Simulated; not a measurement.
# AlH₄ (doublet): wave-function methods side by side at distance Al1–H4 along a hydrogen transfer = 1.681 Å, cc-pVDZ, part 2 of 2

Gaussian basis; cc-pVDZ, core rule «outside noble gas», up to 5 orbitals frozen. Earlier steps stand in the parts before.

### 9 CCSDTQ on ROHF

Contents of in.yaml:

```yaml
crystal:
  periodic: [false, false, false]
  atoms:
    - {symbol: Al, position_ang: [-0.100496, 0.000000, 0.000000]}
    - {symbol: H, position_ang: [-0.893420, 1.373384, 0.000000]}
    - {symbol: H, position_ang: [-0.893419, -1.373384, 0.000000]}
    - {symbol: H, position_ang: [1.580504, 0.000000, 0.000000]}
    - {symbol: H, position_ang: [2.896504, 0.000000, 0.000000]}
basis:
  gaussian: {orbitals: cc-pVDZ}
magnetization: {spin_polarized: false, initial_magnetization: 1}
correlation: {method: ccsdtq, electrons: outside_noble_gas}
```

Run with:

```
dft run in.yaml --threads 2 --pin off --events-out ev --progress --plain --max-ram 16896MiB --backend cuda --devices 0, --max-vram 18GiB
```

The program printed (excerpt; [...] marks lines left out):

```text
Functional definition: HF
  name "HF"
  cite "Fock, Z. Phys. 61, 126 (1930) doi:10.1007/BF01340294"
  parent pbe
[...]
681 factors; integrals over basis functions are off by at most 2.2e-7 eV
[...]
mean field -6642.60934024 eV, -244.1113907315 hartree, gradient 1.7e-6 eV, S^2 0.750000; 0 other end points of the search recorded, 0 dependent functions left out
5 core orbitals not correlated: weight in the atoms' cores, before any rotation towards them, 1.000 or more for the frozen orbitals, at most 0.000 for the correlated occupied ones
reference -6642.60934024 eV, -244.1113907315 hartree; 4, 3 occupied and 29, 30 virtual orbitals, 681 factors
second order -2.26358208 eV of doubles, -0.04757947 eV of singles
cycle   1  -2.82581038 eV  change   -5.1e-1 eV  update   6.0e-2
[...]
cycle  16  -3.11479291 eV  change    3.1e-7 eV  update   4.9e-7
Total energy: -6645.72413315 eV, -244.2258572597 hartree
```

Wall time 9 s (1 × H100 (card shared with other runs) with 2 threads of AMD EPYC 7R13, shared host); peak host memory 0.85 GiB.

From the report: correlation -3.1148 eV; T1 0.028; largest double amplitude 0.04.

### 10 CCSDTQ on UHF

in.yaml: that of step 9 with these lines changed.

```diff
@@ -10,3 +10,3 @@
   gaussian: {orbitals: cc-pVDZ}
-magnetization: {spin_polarized: false, initial_magnetization: 1}
+magnetization: {spin_polarized: true, initial_magnetization: 1}
 correlation: {method: ccsdtq, electrons: outside_noble_gas}
```

Same command.

The program printed (excerpt; [...] marks lines left out):

```text
Functional definition: HF
  name "HF"
  cite "Fock, Z. Phys. 61, 126 (1930) doi:10.1007/BF01340294"
  parent pbe
[...]
681 factors; integrals over basis functions are off by at most 2.2e-7 eV
[...]
mean field -6642.70487649 eV, -244.1149016240 hartree, gradient 2.2e-6 eV, S^2 0.766613; 1 other end points of the search recorded, 0 dependent functions left out
determinant -6642.70487649 eV, -244.1149016240 hartree, with singles and doubles -6645.66779068 eV, -244.2237867122 hartree
determinant -6639.31553855 eV, -243.9903457520 hartree, with singles and doubles -6642.90475839 eV, -244.1222471482 hartree
5 core orbitals not correlated: weight in the atoms' cores, before any rotation towards them, 1.000 or more for the frozen orbitals, at most 0.000 for the correlated occupied ones
reference -6642.70487649 eV, -244.1149016240 hartree; 4, 3 occupied and 29, 30 virtual orbitals, 681 factors
second order -2.23005681 eV of doubles, -0.00000000 eV of singles
cycle   1  -2.73620735 eV  change   -5.1e-1 eV  update   5.8e-2
[...]
cycle  16  -3.01930955 eV  change    3.6e-7 eV  update   4.5e-7
Total energy: -6645.72418604 eV, -244.2258592034 hartree
```

It took 10 s on 1 × H100 (card shared with other runs) with 2 threads of AMD EPYC 7R13, shared host; peak host memory 0.86 GiB.

From the report: ⟨S²⟩ of the determinant 0.767 (pure doublet: 0.75); correlation -3.0193 eV; T1 0.016; largest double amplitude 0.04.

### 11 CASSCF and MRCISD+Q, 3 electrons in 3 orbitals

in.yaml: that of step 10 with these lines changed.

```diff
@@ -10,3 +10,3 @@
   gaussian: {orbitals: cc-pVDZ}
-magnetization: {spin_polarized: true, initial_magnetization: 1}
-correlation: {method: ccsdtq, electrons: outside_noble_gas}
+magnetization: {spin_polarized: false, initial_magnetization: 1}
+correlation: {method: fic_mrcisd_q, electrons: outside_noble_gas, active_space: {window: {electrons: 3, orbitals: 3}}}
```

Run with:

```
dft run in.yaml --threads 1 --pin off --events-out ev --progress --plain --max-ram 2816MiB --backend cpu
```

The program printed (excerpt; [...] marks lines left out):

```text
Functional definition: HF
  name "HF"
  cite "Fock, Z. Phys. 61, 126 (1930) doi:10.1007/BF01340294"
  parent pbe
[...]
354 factors; integrals over basis functions are off by at most 1.5e-3 eV
[...]
mean field -6642.60929320 eV, -244.1113890027 hartree, gradient 1.8e-6 eV, S^2 0.750000; 0 other end points of the search recorded, 0 dependent functions left out
reference -6642.60929320 eV, -244.1113890027 hartree; 9, 8 occupied and 29, 30 virtual orbitals, 354 factors
state -6643.06555187 eV, -244.1281561997 hartree
contracted CI cycle   1: correlation 0.00000000 eV, 0.0000000000 hartree, residual 1.18e1 eV
contracted CI cycle   2: correlation -2.43496218 eV, -0.0894832097 hartree, residual 1.96e0 eV
contracted CI cycle   3: correlation -2.50867367 eV, -0.0921920571 hartree, residual 5.26e-1 eV
contracted CI cycle   4: correlation -2.51481476 eV, -0.0924177377 hartree, residual 1.70e-1 eV
contracted CI cycle   5: correlation -2.51541401 eV, -0.0924397597 hartree, residual 5.75e-2 eV
contracted CI cycle   6: correlation -2.51548525 eV, -0.0924423779 hartree, residual 2.21e-2 eV
contracted CI cycle   7: correlation -2.51549598 eV, -0.0924427721 hartree, residual 7.45e-3 eV
contracted CI cycle   8: correlation -2.51549711 eV, -0.0924428137 hartree, residual 2.48e-3 eV
contracted CI cycle   9: correlation -2.51549723 eV, -0.0924428182 hartree, residual 7.57e-4 eV
state -6643.06555187 eV, -244.1281561997 hartree; corrected -6645.72793882 eV, -244.2259971154 hartree
Total energy: -6645.72793882 eV, -244.2259971154 hartree
```

Wall time 0.51 s (1 thread of AMD EPYC 7R13, shared host).

From the report: 9 determinants; active occupations 1.97, 1.00, 0.03.

### 12 CASSCF and NEVPT2, 3 electrons in 3 orbitals

in.yaml: that of step 11 with these lines changed.

```diff
@@ -11,2 +11,2 @@
 magnetization: {spin_polarized: false, initial_magnetization: 1}
-correlation: {method: fic_mrcisd_q, electrons: outside_noble_gas, active_space: {window: {electrons: 3, orbitals: 3}}}
+correlation: {method: sc_nevpt2, electrons: outside_noble_gas, active_space: {window: {electrons: 3, orbitals: 3}}}
```

The command is unchanged.

The program printed:

```text
Functional definition: HF
  name "HF"
  cite "Fock, Z. Phys. 61, 126 (1930) doi:10.1007/BF01340294"
  parent pbe
  exchange = exact_x
  correlation = 0
354 factors; integrals over basis functions are off by at most 1.5e-3 eV
mean field evaluation 1: about -6641.5686 eV, gradient 8.4e0 eV
mean field evaluation 2: about -6641.5861 eV, gradient 8.4e0 eV
mean field evaluation 4: about -6642.5555 eV, gradient 1.3e0 eV
mean field evaluation 8: about -6642.6091 eV, gradient 1.0e-1 eV
mean field -6642.60929320 eV, -244.1113890027 hartree, gradient 1.8e-6 eV, S^2 0.750000; 0 other end points of the search recorded, 0 dependent functions left out
reference -6642.60929320 eV, -244.1113890027 hartree; 9, 8 occupied and 29, 30 virtual orbitals, 354 factors
state -6643.06555187 eV, -244.1281561997 hartree
state -6643.06555187 eV, -244.1281561997 hartree; corrected -6644.97680367 eV, -244.1983934079 hartree
Total energy: -6644.97680367 eV, -244.1983934079 hartree
```

It took 0.48 s on 1 thread of AMD EPYC 7R13, shared host.

From the report: 9 determinants; active occupations 1.97, 1.00, 0.03.

### 13 Full CI

in.yaml: that of step 12 with these lines changed.

```diff
@@ -11,2 +11,2 @@
 magnetization: {spin_polarized: false, initial_magnetization: 1}
-correlation: {method: sc_nevpt2, electrons: outside_noble_gas, active_space: {window: {electrons: 3, orbitals: 3}}}
+correlation: {method: fci, electrons: outside_noble_gas}
```

Run with:

```
dft run in.yaml --threads 2 --pin off --events-out ev --progress --plain --max-ram 16896MiB --backend cuda --devices 0, --max-vram 18GiB
```

The program printed:

```text
Functional definition: HF
  name "HF"
  cite "Fock, Z. Phys. 61, 126 (1930) doi:10.1007/BF01340294"
  parent pbe
  exchange = exact_x
  correlation = 0
681 factors; integrals over basis functions are off by at most 2.2e-7 eV
mean field evaluation 1: about -6641.5685 eV, gradient 8.4e0 eV
mean field evaluation 2: about -6641.5861 eV, gradient 8.4e0 eV
mean field evaluation 4: about -6642.5556 eV, gradient 1.3e0 eV
mean field evaluation 8: about -6642.6092 eV, gradient 1.0e-1 eV
mean field -6642.60934024 eV, -244.1113907315 hartree, gradient 1.7e-6 eV, S^2 0.750000; 0 other end points of the search recorded, 0 dependent functions left out
mean field evaluation 16: about -6642.4311 eV, gradient 3.2e0 eV
5 core orbitals not correlated: weight in the atoms' cores, before any rotation towards them, 1.000 or more for the frozen orbitals, at most 0.000 for the correlated occupied ones
reference -6642.60934024 eV, -244.1113907315 hartree; 4, 3 occupied and 29, 30 virtual orbitals, 681 factors
state -6645.72414399 eV, -244.2258576581 hartree
Total energy: -6645.72414399 eV, -244.2258576581 hartree
```

Wall time 16 s (1 × H100 (card shared with other runs) with 2 threads of AMD EPYC 7R13, shared host); peak host memory 0.89 GiB.

From the report: 55,991,320 determinants, symmetry A1.

### 14 Natural occupations

Natural occupations of the FCI state about the gap (report; correlated orbitals 1 to 10): 1.959, 1.951, 1.947, 0.995, 0.035, 0.020, 0.019, 0.013, 0.008, 0.008. The count of effectively unpaired electrons, Σ n²(2 − n)², is 1.04; a single determinant of this spin has 1.

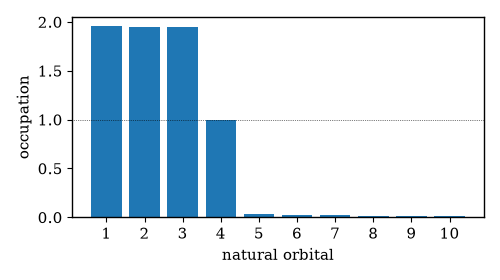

Natural occupations of the FCI state.

### 15 Misses and costs

The yardstick is full CI for this spin, exact in this basis with these frozen cores. Rows without a time come out of other runs: HF, MP2 and CCSD of CCSD(T), CCSDT of CCSDT(Q), CASSCF and MRCISD of the multireference runs.

Differences are taken before rounding.

```
       method  energy from the lowest RHF (meV)  from FCI (meV)        time
          RHF                               0.0         +3114.9            
          UHF                             -95.5         +3019.3            
         RMP2                           -2311.1          +803.7            
         UMP2                           -2325.5          +789.3            
         CISD                           -2933.1          +181.8      0.61 s
        RCCSD                           -3057.5           +57.4            
        UCCSD                           -3059.0           +55.9            
     RCCSD(T)                           -3098.7           +16.2      0.71 s
     UCCSD(T)                           -3098.8           +16.0      0.83 s
      BCCD(T)                           -3099.3           +15.6      0.94 s
       RCCSDT                           -3113.3            +1.6            
       UCCSDT                           -3113.4            +1.4            
    RCCSDT(Q)                           -3114.4            +0.5       4.9 s
    UCCSDT(Q)                           -3114.5            +0.4       4.6 s
      RCCSDTQ                           -3114.8             0.0   9 s (GPU)
      UCCSDTQ                           -3114.9             0.0  10 s (GPU)
  CASSCF pair                            -456.3         +2658.6            
  NEVPT2 pair                           -2367.5          +747.3      0.48 s
  MRCISD pair                           -2971.8          +143.1            
MRCISD+Q pair                           -3118.6            -3.8      0.51 s
          FCI                           -3114.9               0  16 s (GPU)
```

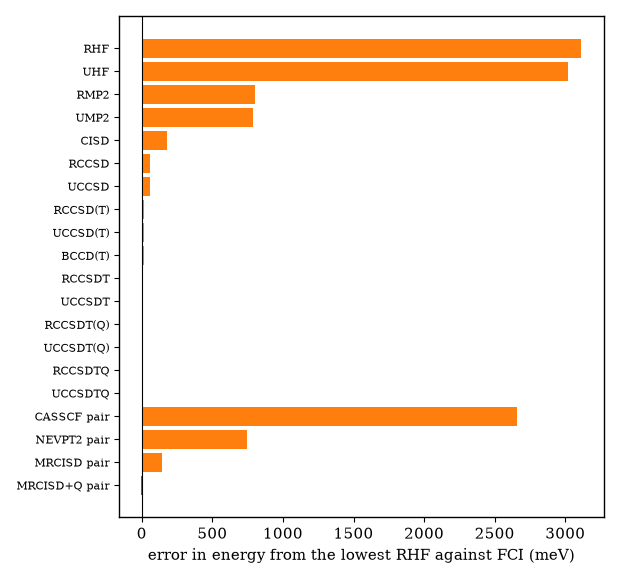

Error of each method against FCI.

Some runs used a GPU and others CPU threads alone; cost is compared among the CPU runs only.

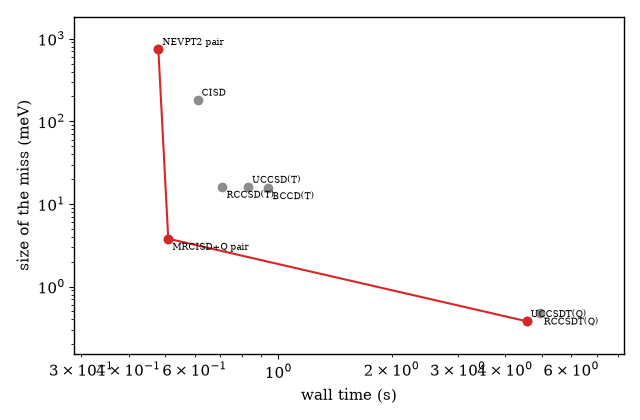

Miss against cost. Red marks the levels that no quicker level drawn beats. Times are from a shared host. Runs this short are mostly start-up, so their order is noise.

### 16 Results

The summary covers parts 1 to 2.

| quantity | value |
| --- | --- |
| FCI below the RHF energy | -3.1149 eV |
| RMP2 from FCI | +803.7 meV |
| UMP2 from FCI | +789.3 meV |
| RCCSD from FCI | +57.4 meV |
| RCCSD(T) from FCI | +16.2 meV |
| UCCSD(T) from FCI | +16.0 meV |
| RCCSDT(Q) from FCI | +0.5 meV |
| UCCSDT(Q) from FCI | +0.4 meV |
| NEVPT2 pair from FCI | +747.3 meV |
| MRCISD+Q pair from FCI | -3.8 meV |
| levels within 1 kcal/mol (43 meV) | RCCSD(T), UCCSD(T), BCCD(T), RCCSDT, UCCSDT, RCCSDT(Q), UCCSDT(Q), RCCSDTQ, UCCSDTQ, MRCISD+Q pair |
| T1 diagnostic | 0.027 |
| effectively unpaired electrons | 1.04 |

**Reading.** RCCSD(T) misses by +16.2 meV, 0.5 % of the correlation energy. MRCISD+Q pair falls below full CI: the +Q correction isn't variational, and the cores differ from full CI's. One determinant dominates. Of the multireference levels listed MRCISD+Q pair comes nearest in total energy (-3.8 meV), which doesn't show that its space is the better one. These misses are within one basis, not against nature; the frozen cores of restricted and unrestricted runs differ, which can shift their rows.
